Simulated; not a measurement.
# G0W0 on several functionals: CaTiO3 (I4/mcm)

One-shot GW is not self-consistent; how far does the start matter for CaTiO3 (I4/mcm)?

Program: an electronic-structure code. Level of theory: G0W0 on several functionals, plane waves, PAW. Results are calculated unless marked as measured.

### Step 1. The structure

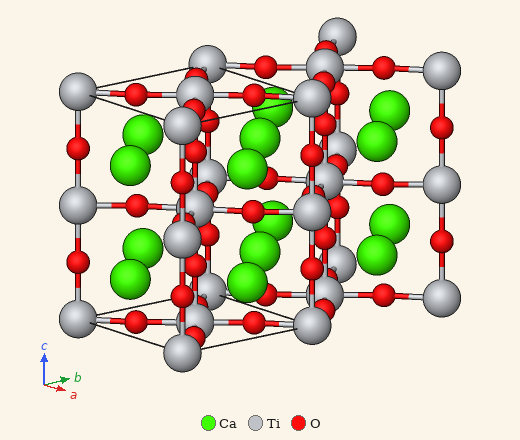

The cell as given, from a free direction (calcium green, titanium light grey, oxygen red). 1×2×1 cells are drawn. This picture shows the conventional cell, with its axes. Some periodic images of atoms are drawn too.

The cell and positions come from the Crystallography Open Database and are kept as given unless a step says otherwise. The default PAW set here is soft_2. Its files were made with PBE.

### Step 2. G0W0 on LDA

Now the one-shot GW correction: screening in the RPA, then the self-energy of the levels asked for.

This step: G0W0 on LDA, plane waves, PAW.

input.yaml reads:

```yaml
crystal:
  lattice:
    - [-2.7492, 2.7492, 3.8914]
    - [2.7492, -2.7492, 3.8914]
    - [2.7492, 2.7492, -3.8914]
  atoms:
    - { symbol: Ca, position: [0.75, 0.25, 0.5] }
    - { symbol: Ca, position: [0.25, 0.75, 0.5] }
    - { symbol: Ti, position: [0.0, 0.0, 0.0] }
    - { symbol: Ti, position: [0.5, 0.5, 0.0] }
    - { symbol: O, position: [0.25, 0.25, 0.0] }
    - { symbol: O, position: [0.75, 0.75, 0.0] }
    - { symbol: O, position: [0.7284, 0.2284, 0.9568] }
    - { symbol: O, position: [0.2284, 0.2716, 0.5] }
    - { symbol: O, position: [0.2716, 0.7716, 0.0432] }
    - { symbol: O, position: [0.7716, 0.7284, 0.5] }
kpoints:
  mp_grid: { grid: [4, 4, 4] }
hamiltonian:
  xc: lda
scf:
  occupations: { method: fixed }
gw:
  n_empty_bands: 755
  ecut_chi: 200.0
  qp_bands: [v3, c3]
  qp_kpoints: band_edges
  screening: { model: contour_deformation }
```

Command:

```console
dft run input.yaml --threads 3 --pin off --max-ram 64512MiB --backend cuda --events-out ev --progress --plain --runs-dir out --devices 1 --max-vram 24GiB  # rebuilt from the run's record
```

Numbers of over 12 decimals in the logs are rounded to 6 here.

What it wrote:

```text
GPUs: using 1 of 1 available (devices: 1).
Engine: dft, x86_64-unknown-linux-gnu
Pseudopotentials: kind: paw
Pseudopotential: Ca, paw, valence charge 10, recommended cutoff 420 eV (normal), Ca.paw
Pseudopotential: Ti, paw, valence charge 12, recommended cutoff 420 eV (normal), Ti.paw
Pseudopotential: O, paw, valence charge 6, recommended cutoff 420 eV (normal), O.paw
Functional definition: SPW92
  exchange = slater_x
  correlation = pw_c
device memory: the entry about to start is reckoned to put 2.7 GiB on a device that reports 67.1 GiB free (of which the cap on the GPU budget leaves the run 24.0 GiB)
GPU FFT provider: cuFFT
GPU libraries: cuBLAS 13.8.2, cuFFT 12.4.0, cuSOLVER 12.3.4
Crystal: 10 atoms, lattice volume = 117.646 Å³
Basis set: ecut = 420 eV, 2277 PW (Γ)
Bands: 50, of which v1, the nominal top of the filled ones, is band 40 counted from 1 (39 counted from 0)
Symmetry: 16 space group operations
Space group: I4/mcm (ITA 140), of the structure as read, at distance tolerance 4.9e-5 Å
k-points: 13 of 64
Non-local potential: Ca, projectors of the file, l = 0: 3, l = 1: 2, l = 2: 2
Non-local potential: Ti, projectors of the file, l = 0: 3, l = 1: 2, l = 2: 3, l = 3: 1
Non-local potential: O, projectors of the file, l = 0: 2, l = 1: 2, l = 2: 1
PAW form: soft (Blöchl's): semilocal exchange-correlation on the pseudo side does not see the compensation charge
PAW frozen core: Ca, regenerated for the run's functional, and the local potential with it (the file was generated under x = pbe(κ = 0.804, μ = 0.219515), c = pbe(β = 0.066725))
PAW frozen core: Ti, regenerated for the run's functional, and the local potential with it (the file was generated under x = pbe(κ = 0.804, μ = 0.219515), c = pbe(β = 0.066725))
PAW frozen core: O, regenerated for the run's functional, and the local potential with it (the file was generated under x = pbe(κ = 0.804, μ = 0.219515), c = pbe(β = 0.066725))
PAW one-centre angular grid: Ca, 110 points (default); XC on 64 Gauss nodes
PAW one-centre angular grid: Ti, 590 points (default); XC on 64 Gauss nodes
PAW one-centre angular grid: O, 110 points (default); XC on 64 Gauss nodes
Initial density: superposition of atomic densities (neutral atoms: chi_scale 0, normalization atom), corrected by the library's trained network
Initial wavefunctions: pseudopotential atomic-orbital guess
GPU buffer pool allocated for 64000 grid points (all kernels)
GPU transforms: local potential and band sums: pruned to the plane-wave sphere, on 40×40×40
Functional: x = slater, c = lda
SCF iter   1: F=—  HF=-11794.517467 eV  |F-HF|=—  |Δ(HF+E_count)|=         —  Δρ=2.01e-2  dr2=4.54e-1  ethr=1.77e-3  ⟨swp⟩=4.3  Hψ=2353  notcnv=0  defer=78
preconditioner: auto → Resta (q_TF=auto, 2.558 Å⁻¹)  ε∞=5.2  [insulator: Δε(μ)=1.603 eV  Ē_g=12.903 eV  n_scr=26 (ndim 8)  ℏωp=26.5 eV  f_vac=0.001  ε∞_Penn≈5.2]
SCF iter   2: F=—  HF=-11794.440208 eV  |F-HF|=—  |Δ(HF+E_count)|=   7.73e-2  Δρ=1.04e-2  dr2=9.96e-2  ethr=5.67e-4  ⟨swp⟩=2.1  Hψ=1068  notcnv=0  defer=88
SCF iter   3: F=—  HF=-11794.420199 eV  |F-HF|=—  |Δ(HF+E_count)|=   2.00e-2  Δρ=3.04e-3  dr2=7.99e-3  ethr=1.25e-4  ⟨swp⟩=2.8  Hψ=895  notcnv=0  defer=97
SCF iter   4: F=—  HF=-11794.417984 eV  |F-HF|=—  |Δ(HF+E_count)|=   2.22e-3  Δρ=7.62e-4  dr2=4.81e-4  ethr=9.98e-6  ⟨swp⟩=2.3  Hψ=956  notcnv=0  defer=102
SCF iter   5: F=—  HF=-11794.417906 eV  |F-HF|=—  |Δ(HF+E_count)|=   7.81e-5  Δρ=1.01e-4  dr2=1.21e-5  ethr=6.01e-7  ⟨swp⟩=2.5  Hψ=1063  notcnv=0  defer=69
SCF iter   6: F=—  HF=-11794.417908 eV  |F-HF|=—  |Δ(HF+E_count)|=   2.68e-6  Δρ=5.65e-5  dr2=3.09e-6  ethr=1.51e-8  ⟨swp⟩=2.0  Hψ=885  notcnv=0  defer=52
SCF iter   7: F=—  HF=-11794.417908 eV  |F-HF|=—  |Δ(HF+E_count)|=   2.56e-7  Δρ=3.43e-5  dr2=1.16e-6  ethr=3.86e-9  ⟨swp⟩=2.0  Hψ=911  notcnv=0  defer=52
SCF iter   8: F=-11794.417908 eV  HF=-11794.417908 eV  |F-HF|=4.80e-8  |Δ(HF+E_count)|=   2.11e-7  Δρ=8.11e-6  dr2=6.93e-8  ethr=1.25e-10  ⟨swp⟩=12.3  Hψ=3086  notcnv=0
SCF 1 converged in 8 iterations: F = -11794.417908 eV  dr2 = 6.93e-8
  greatest PAW one-centre occupation: 0.999 electrons in one spin orbital (limit 2), on the Ti atom at site 2 (counted from 0), in its partial waves of l = 0
device memory: the entry about to start is reckoned to put 3.4 GiB on a device that reports 68.0 GiB free (of which the cap on the GPU budget leaves the run 24.0 GiB)
NSCF: frozen V_eff on 13 k-points
the band table was solved once the SCF had ended and its energy, with any forces and stress, was formed, with the checks that follow a solve (2527 applications of the Hamiltonian). They found nothing against the state; the energy, forces and stress were not computed again (output.eigenvalues in the input reference)
device memory: the entry about to start is reckoned to put 5.5 GiB on a device that reports 68.0 GiB free (of which the cap on the GPU budget leaves the run 24.0 GiB)
NSCF: frozen V_eff on 13 k-points
G₀W₀ screening: q 1/13
[... further progress lines ...]
device memory: the entry about to start is reckoned to put 0.8 GiB on a device that reports 71.1 GiB free (of which the cap on the GPU budget leaves the run 24.0 GiB)
NSCF: frozen V_eff on 1 k-points
device memory: the entry about to start is reckoned to put 0.8 GiB on a device that reports 71.1 GiB free (of which the cap on the GPU budget leaves the run 24.0 GiB)
NSCF: frozen V_eff on 1 k-points
SCF converged after 8 iterations
Free energy (F): -11794.417908 eV
Harris-Foulkes:  -11794.417908 eV  (|F-HF|=4.80e-8)
Internal energy: -11794.417908 eV  (E = F + TS)
E sigma→0 (E₀):  -11794.417908 eV
Fermi energy:    8.580790 eV
--- Per-component energies (eV) ---
  E_band       = -601.730447
  E_kinetic    = 2141.711913
  E_local      = -4965.291616  (includes V_loc(G=0)·N_el)
  E_nonlocal   = 443.411798
  E_hartree    = 1806.010181
  E_xc         = -902.942957
  E_vxc        = -1148.161924  (∫ρ·V_xc dr)
  E_paw        = -4506.203448  (= ΣΔE_a)
  E_vpaw       = -685.436565  (= ΣTr[D̂ρ^β])
  E_aug_tail   = 0.015251  (compensation charges beyond the density's cutoff)
  E_ewald      = -5812.928791
  E_core_change = 1.799761  (= ΣΔE_core)
  E_smearing   = -0.000000  (= −TS)
  E_closure    = -0.000000  (closes the sum)
  Σ components = -11794.417908   (vs F -11794.417908, Δ=0.00e0)
--- Band table (eV; the first three rows and the last of 13) ---
  k-point 0: bands = [... 36 lower, 8.1753, 8.4555, 8.5808, 8.5808, 10.4410, 10.4410, 10.4471, 12.6974, ... 6 higher]
  k-point 1: bands = [... 36 lower, 7.9114, 7.9646, 7.9704, 8.5654, 10.5097, 11.4818, 11.5058, 12.5404, ... 6 higher]
  k-point 2: bands = [... 36 lower, 6.8943, 7.8759, 7.8907, 8.5274, 10.5910, 12.3128, 12.3258, 12.3304, ... 6 higher]
  k-point 12: bands = [... 36 lower, 6.8809, 7.9211, 7.9211, 8.4661, 10.6200, 12.2822, 12.2822, 12.4746, ... 6 higher]
--- G₀W₀: contour deformation, 7 samples at zero and on the imaginary axis and 1 off it, 64 q-points, 755 empty bands' worth ---
  eigenvalues of the whole cell's RPA ε∞ on this k-mesh (on a slab, of 1 + 4πα/V) = 6.3909, 6.3909, 6.4261; static W/v taken at q = 0 is 0.156186
  bands read: the sum over 795 bands ends inside a degenerate multiplet in 2 slots, whose members it reads at an even weight; the widest, k=5: bands 795 to 796 (counted from 1) at 1/2 each
  gw.qp_kpoints: band_edges: 12 of 13 stored k-points solved, in 1 pass; an edge of the gap read off the rows below is read off those points alone
    valence top: of the k-points left out ik 6 came nearest to being solved in a further pass, in band 40 (counted from 1, as in the quasiparticle table): it holds the edge there only if its correction is more favourable than any solved in that band by at least 0.507 eV; those differ by 0.041 eV
    conduction bottom: of the k-points left out ik 6 came nearest to being solved in a further pass, in band 41 (counted from 1, as in the quasiparticle table): it holds the edge there only if its correction is more favourable than any solved in that band by at least 0.976 eV; those differ by 0.071 eV
    ik  band        ε_KS         Σx   Σc(E_QP)       V_xc       Z   E_QP_lin       E_QP  E_QP is
     0    38      8.4555   -25.5245     4.3094   -20.8126  0.7108     8.0497     8.0531  root
     0    39      8.5808   -25.7241     4.2560   -21.0745  0.7116     8.1840     8.1872  root
     0    40      8.5808   -25.7241     4.2560   -21.0745  0.7116     8.1840     8.1872  root
     0    41     10.4410   -12.7605    -6.6294   -20.7402  0.7351    11.8305    11.7913  root
     0    42     10.4410   -12.7605    -6.6294   -20.7402  0.7351    11.8305    11.7913  root
     0    43     10.4471   -12.6321    -6.7289   -20.7288  0.7352    11.8557    11.8149  root
     1    38      7.9646   -26.0422     4.2226   -21.3985  0.7184     7.5398     7.5435  root
     1    39      7.9704   -25.9940     4.2017   -21.3735  0.7185     7.5481     7.5516  root
     1    40      8.5654   -25.7824     4.3316   -21.0482  0.7111     8.1595     8.1628  root
     1    41     10.5097   -12.7953    -6.8204   -20.9827  0.7323    11.9183    11.8767  root
     1    42     11.4818   -14.1636    -6.6960   -22.1413  0.7119    12.8064    12.7635  root
     1    43     11.5058   -14.2167    -6.7042   -22.2020  0.7110    12.8301    12.7869  root
     2    38      7.8759   -26.0057     4.2858   -21.2910  0.7175     7.4431     7.4469  root
     2    39      7.8907   -25.9809     4.2713   -21.2801  0.7177     7.4574     7.4612  root
     2    40      8.5274   -25.6876     4.3302   -20.9588  0.7108     8.1255     8.1288  root
     2    41     10.5910   -12.9658    -6.9769   -21.3180  0.7286    12.0096    11.9661  root
     2    42     12.3128   -14.8204    -7.4401   -23.5720  0.6891    13.6816    13.6244  root
     2    43     12.3258   -14.8250    -7.3319   -23.4354  0.6875    13.6594    13.6042  root
     3    38      8.2037   -25.3138     4.3327   -20.5686  0.7095     7.7874     7.7911  root
     3    39      8.2064   -25.2607     4.3277   -20.5235  0.7091     7.7931     7.7969  root
     3    40      8.3876   -25.6124     4.3504   -20.8473  0.7096     7.9693     7.9730  root
     3    41     10.9582   -13.1996    -6.7620   -21.2917  0.7252    12.3301    12.2882  root
     3    42     11.0502   -13.4416    -6.6581   -21.4119  0.7230    12.4033    12.3624  root
     3    43     11.0660   -13.4949    -6.6645   -21.4717  0.7223    12.4193    12.3783  root
[...]
11    42     11.5801   -14.2301    -6.9877   -22.5197  0.7068    12.9288    12.8820  root
    11    43     12.2952   -14.3577    -7.3947   -23.0544  0.6908    13.6537    13.5972  root
    12    38      7.9211   -25.9597     4.2705   -21.2629  0.7173     7.4911     7.4949  root
    12    39      7.9211   -25.9597     4.2705   -21.2629  0.7173     7.4911     7.4949  root
    12    40      8.4661   -25.6536     4.3540   -20.8938  0.7101     8.0568     8.0603  root
    12    41     10.6200   -13.0016    -6.9913   -21.3685  0.7279    12.0393    11.9956  root
    12    42     12.2822   -14.8371    -7.3094   -23.4230  0.6880    13.6128    13.5587  root
    12    43     12.2822   -14.8371    -7.3094   -23.4230  0.6880    13.6128    13.5587  root
```

Run time: 28 s. Hardware: 1 × NVIDIA H100 80GB HBM3 (shared by 3 runs) with 3 threads of AMD EPYC 7R13 (Zen 3), shared host; peak memory 2.7 GiB; 53 s of CPU time.

Reading the cycles: dr2 is the Hartree energy of the density residual (eV), the measure of convergence; HF is the Harris–Foulkes estimate of the energy, which meets the free energy F at convergence.

This step gave:

- bands summed: 795
- RPA ε∞ on this mesh (eigenvalues): 6.391, 6.391, 6.426
- plane waves in the screening matrix: 749
- q-points in the mesh: 64
- G0W0 gap on the mesh: 3.604 eV
- k of the valence top: 0, 0, 0
- k of the conduction bottom: 0, 0, 0
- starting gap on the mesh: 1.860 eV
- Z at the valence top: 0.7116
- Z at the conduction bottom: 0.7351
- least direct G0W0 gap on the computed points: 3.604 eV

The gap on the mesh goes from 1.86 eV to 3.60 eV, a correction of +1.74 eV. Between the two edge states, bare exchange in place of the xc potential would open the gap by 12.63 eV, and correlation takes back 10.89 eV.

(Part 1 of 2 ends here.)

[Paths, hosts, dates, memory and timing lines, banners, echoed tables and standing remarks are left out of the program output.]

[Logs are printed without paths, hosts, clocks, repeated set-up lines and the standing remarks that a program may print on its own settings, such as how far it seeks lower states.]

[Runs of the session that timed out or met a known fault of the program may be left out.]

[Cells called generated may have been cut or substituted from an entry of the Crystallography Open Database or the Materials Project.]

[Hosts, paths, dates, database ids (printed as entryN), source tags and the programs' standing remarks are cut or masked in the printed files.]
